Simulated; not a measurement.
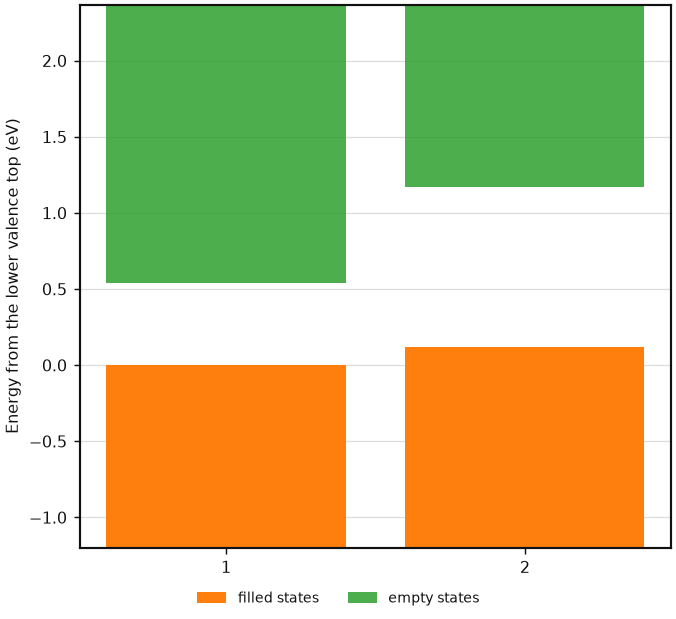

Band line-up at the interface of PtSe₂(011) with a film of PtS₂(011) strained to its plane (in-plane strains 4.8 and 4.0 %); bulk band edges are aligned through the mean electrostatic potential of the relaxed stack. Computed with an electronic-structure code: DFT r2SCAN, scalar-relativistic, plane waves, PAW.

Which column is which crystal?

1 is PtSe₂ and 2 is PtS₂. The gap of PtSe₂ is 0.54 eV and that of the strained PtS₂ 1.05 eV.

What are the offsets and the type of line-up?

Going from PtSe₂ to PtS₂, the valence top moves by 0.12 eV and the conduction bottom by 0.63 eV. The line-up is type II (staggered): electrons collect in PtSe₂ and holes in PtS₂.

Semilocal gaps are too small, which bears most on the conduction side.
